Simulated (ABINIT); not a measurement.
# WO3 (Pm-3m): G0W0 with ABINIT, start to end, part 3 of 3

Wanted: ground state, empty states, screening and self-energy for WO3 (Pm-3m).

ABINIT 10.8.3; LDA and many-body steps on it, plane waves. Known limits of the many-body steps: not at the basis limit; no spin-orbit coupling; coarse k mesh.

So far. Step 4 (Empty states on the mesh, 4×4×4 mesh, 56 bands): On this mesh the gap is 0.537 eV. Step 5 (Screening, 4×4×4 mesh, 52 bands, screening to 106.1 eV): Local fields lower ε∞ by 4 %. On a Γ-centred mesh this coarse the value itself is usually too large, while a short band sum pulls it down.

**6. Self-energy, 4×4×4 mesh, 52 bands, screening to 106.1 eV**

The self-energy is evaluated for the states that the input lists, and the levels follow from it, in one-shot runs by the linearised quasiparticle equation.

This step: G0W0 on LDA, plane waves, norm-conserving pseudopotentials.

Contents of run.abi:

```
acell 3*1.0 Angstrom
rprim 
  3.806204750000 0.000000000000 0.000000000000
  0.000000000000 3.806204750000 0.000000000000
  0.000000000000 0.000000000000 3.806204750000
ntypat 2
znucl 74 8
natom 4
typat 1 2 2 2
xred 
  0.000000000000 0.000000000000 0.000000000000
  0.000000000000 0.000000000000 0.500000000000
  0.000000000000 0.500000000000 0.000000000000
  0.500000000000 0.000000000000 0.000000000000
pp_dirpath "pseudos"
pseudos "W.upf, O.upf"
ecut 36
ngkpt 4 4 4
nshiftk 1
shiftk 0 0 0
kptopt 1
chksymbreak 0
istwfk *1
occopt 1
irdwfk 1
optdriver 4
nband 52
gwcalctyp 0
ecutsigx 36
symsigma 1
nkptgw 2
kptgw 
  0.5000000000 0.5000000000 0.5000000000
  0.0000000000 0.0000000000 0.0000000000
bdgw 
  14 19
  14 19
ecuteps 3.9
irdscr 1
ppmodel 1
indata_prefix "in"
outdata_prefix "out"
tmpdata_prefix "tmp"
```

On the command line:

```console
$ OMP_NUM_THREADS=1 mpirun -n 8 abinit run.abi > log
```

Numbers of over 12 decimals in the logs are rounded to 6 here.

What it wrote:

```text
.Version 10.8.3 of ABINIT. v10.8.2 released Aug 2026.

 Symmetries : space group Pm -3 m (#221); Bravais cP (primitive cubic)
[... echo of the input left out ...]
== DATASET  1 ==================================================================
-   mpi_nproc: 8, omp_nthreads: 1 (-1 if OMP is not activated)

--- !DatasetInfo
iteration_state: {dtset: 1, }
dimensions: {natom: 4, nkpt: 10, mband: 52, nsppol: 1, nspinor: 1, nspden: 1, mpw: 3887, }
cutoff_energies: {ecut:  36.0, pawecutdg:  -1.0, }
electrons: {nelect:   3.20000000E+01, charge:   0.00000000E+00, occopt:   1.00000000E+00, tsmear:   1.00000000E-02, }

 SIGMA: Calculation of the GW corrections

 Based on a program developped by R.W. Godby, V. Olevano, G. Onida, and L. Reining.
 Incorporated in ABINIT by V. Olevano, G.-M. Rignanese, and M. Torrent.
.Using double precision arithmetic ; gwpc =  8

[... cell and pseudopotentials left out ...]
--------------------------------------------------------------------------------

 ==== K-mesh for the wavefunctions ====
 Number of points in the irreducible wedge :    10
[... list of points left out ...]
 Together with 48 symmetry operations and time-reversal symmetry
 yields    64 points in the full Brillouin Zone.

 ==== Q-mesh for screening function ====
 Number of points in the irreducible wedge :    10
[... list of points left out ...]
 Together with 48 symmetry operations and time-reversal symmetry
 yields    64 points in the full Brillouin Zone.

 vcoul_init : cutoff-mode = AUXILIARY_FUNCTION
 q-points for optical limit:   1
     1)      0.000010    0.000020    0.000030
 setmesh: FFT mesh size selected  =    40x   40x   40
          total number of points  =        64000

 Number of electrons calculated from density =   32.0000; Expected =   32.0000
 average of density, n =  0.085996
 r_s =    1.4054
 omega_plasma =   28.2875 [eV]

 === KS Band Gaps ===
  >>>> For spin  1
   Minimum direct gap =   1.6020 [eV], located at k-point      :   0.0000  0.0000  0.0000
   Fundamental gap    =   0.5376 [eV], Top of valence bands at :   0.5000  0.5000  0.5000
                                       Bottom of conduction at :   0.0000  0.0000  0.0000
 SIGMA fundamental parameters:
 PLASMON POLE MODEL  1
 number of plane-waves for SigmaX                 3887
 number of plane-waves for SigmaC and W            147
 number of plane-waves for wavefunctions          3887
 number of bands                                    52
 number of independent spin polarizations            1
 number of spinorial components                      1
 number of k-points in IBZ                          10
 number of q-points in IBZ                          10
 number of symmetry operations                      48
 number of k-points in BZ                           64
 number of q-points in BZ                           64
 number of frequencies for dSigma/dE                 9
 frequency step for dSigma/dE [eV]                0.25
 number of omega for Sigma on real axis              0
 max omega for Sigma on real axis  [eV]           0.00
 zcut for avoiding poles [eV]                     0.10

 EPSILON^-1 parameters (SCR file):
 dimension of the eps^-1 matrix on file            147
 dimension of the eps^-1 matrix used               147
 number of plane-waves for wavefunctions          3887
 number of bands                                    52
 number of q-points in IBZ                          10
 number of frequencies                               2
 number of real frequencies                          1
 number of imag frequencies                          1

 matrix elements of self-energy operator (all in [eV])

 Perturbative Calculation

--- !SelfEnergy_ee
iteration_state: {dtset: 1, }
kpoint     : [   0.500,    0.500,    0.500, ]
spin       : 1
KS_gap     :    5.462
QP_gap     :    6.837
Delta_QP_KS:    1.375
data: !SigmaeeData |
     Band     E0 <VxcDFT>   SigX SigC(E0)      Z dSigC/dE  Sig(E)    E-E0       E
       14   3.469 -20.303 -25.341   5.541   0.745  -0.342 -19.928   0.374   3.843
       15   3.469 -20.303 -25.341   5.541   0.745  -0.342 -19.928   0.374   3.843
       16   3.469 -20.303 -25.341   5.541   0.745  -0.342 -19.928   0.374   3.843
       17   8.931 -19.316 -12.406  -4.611   0.761  -0.314 -17.566   1.749  10.680
       18   8.931 -19.316 -12.406  -4.611   0.761  -0.314 -17.566   1.749  10.680
       19   8.931 -19.316 -12.406  -4.611   0.761  -0.314 -17.566   1.749  10.680

--- !SelfEnergy_ee
iteration_state: {dtset: 1, }
kpoint     : [   0.000,    0.000,    0.000, ]
spin       : 1
KS_gap     :    1.602
QP_gap     :    2.765
Delta_QP_KS:    1.163
data: !SigmaeeData |
     Band     E0 <VxcDFT>   SigX SigC(E0)      Z dSigC/dE  Sig(E)    E-E0       E
       14   2.405 -20.293 -25.248   5.346   0.756  -0.323 -19.998   0.296   2.700
       15   2.405 -20.293 -25.248   5.346   0.756  -0.323 -19.998   0.296   2.700
       16   2.405 -20.293 -25.248   5.346   0.756  -0.323 -19.998   0.296   2.700
       17   4.007 -16.564 -11.423  -3.331   0.806  -0.240 -15.105   1.459   5.465
       18   4.007 -16.564 -11.423  -3.331   0.806  -0.240 -15.105   1.459   5.465
       19   4.007 -16.564 -11.423  -3.331   0.806  -0.240 -15.105   1.459   5.465

== END DATASET(S) ==============================================================
================================================================================

 -outvars: echo values of variables after computation  --------
           etotal      0.0000000000E+00
            nband          52
             nkpt          10
          spgroup         221
 [... the other variables as echoed above ...]

 Calculation completed.
```

It took 5.7 s on 8 MPI ranks of Arm Neoverse N1, shared host; peak memory 0.7 GiB; 45 s of CPU time.

Numbers from this step:

```
G0W0 gap on the points computed              : 1.622 eV
starting gap on the mesh                     : 0.5374 eV
k of the valence top                         : 0.5, 0.5, 0.5
k of the conduction bottom                   : 0, 0, 0
Z at the valence top                         : 0.745
Z at the conduction bottom                   : 0.806
least direct G0W0 gap on the computed points : 2.765 eV
```

The gap on the mesh goes from 0.54 eV to 1.62 eV, a correction of +1.08 eV.

Limits: finite bands, cutoff and mesh; no spin-orbit coupling; coarse k mesh. v1 is the top filled band, c1 the lowest empty one. Levels before and after the correction, in eV, zero at the valence-band top of each column:

|  | conduction bottom | valence top |
| --- | --- | --- |
| Kohn-Sham | 0.54 | 0.00 |
| G0W0 | 1.62 | 0.00 |

|  | level | energy (eV) |
| --- | --- | --- |
| Kohn-Sham | (0.5 0.5 0.5) v3-v1 | 0.000 |
| Kohn-Sham | (0.5 0.5 0.5) c1-c3 | 5.462 |
| Kohn-Sham | Γ v3-v1 | -1.065 |
| Kohn-Sham | Γ c1-c3 | 0.537 |
| G0W0 | (0.5 0.5 0.5) v3-v1 | 0.000 |
| G0W0 | (0.5 0.5 0.5) c1-c3 | 6.837 |
| G0W0 | Γ v3-v1 | -1.143 |
| G0W0 | Γ c1-c3 | 1.622 |

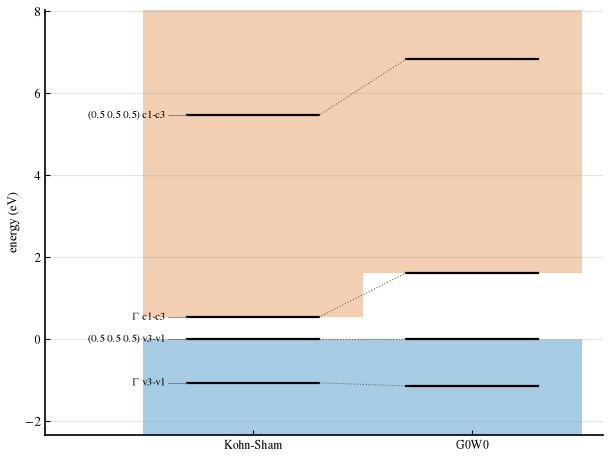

Levels before and after the correction. Shaded: valence and conduction bands.

**7. Where the time went**

Times are wall times on 8 MPI ranks of Arm Neoverse N1, shared host, good to a factor of about two.

| step | time | share | memory (GiB) |
| --- | --- | --- | --- |
| ground state | 21 s | 23 % | 0.56 |
| bands along the symmetry lines | 27 s | 29 % | 0.54 |
| empty states on the mesh | 20 s | 22 % | 0.5 |
| screening | 18 s | 20 % | 1.4 |
| self-energy | 5.7 s | 6 % | 0.7 |

**8. Outcome**

- LDA gap: 0.54 eV, indirect
- G0W0 gap on the mesh: 1.62 eV
- GW settings: 4×4×4 mesh, 52 bands, screening to 106.1 eV, Godby-Needs plasmon pole
- known limits: not at the basis limit; no spin-orbit coupling; coarse k mesh

In words: G0W0 moves the gap on the mesh from 0.54 eV to 1.62 eV (+1.08 eV), with Z of 0.74 and 0.81 at the edges. Local fields lower the RPA ε∞ on this mesh from 17.23 to 16.55; a Γ-centred mesh this coarse tends to raise both, most where the direct gap is narrow, while a short band sum lowers them. Only 2 of the mesh's irreducible points were corrected, so a valley elsewhere could overtake. Bands and cutoff are finite, so the gap is not at the basis limit. The miss can reach some tenths of an eV and take either sign; the mesh is an error of its own. In the G0W0 run levels were corrected at 2 k points alone, so a gap called «on the mesh» is the least over those, and an edge elsewhere would be missed. The 4×4×4 mesh is coarse for this cell, which bears on the long-range parts of exchange and screening. The many-body steps are scalar-relativistic: spin-orbit coupling is not in them.

[Paths, hosts, dates, memory and timing lines, banners, echoed tables and standing remarks are left out of the program output.]

[Logs are printed without paths, hosts, clocks, repeated set-up lines and the standing remarks that a program may print on its own settings, such as how far it seeks lower states.]

[Runs of the session that timed out or met a known fault of the program may be left out.]

[Hosts, paths, dates, database ids (printed as entryN), source tags and the programs' standing remarks are cut or masked in the printed files.]

[G0W0 gaps are taken among the corrected bands and points alone; a level outside them can change the order at an edge.]

[Where the unnamed code stands beside ABINIT at settings called matched, ABINIT's density can come from a denser mesh and the files from another edition; pairs whose starting gaps differed by over 0.03 eV were left out, so agreement reads better than it is.]
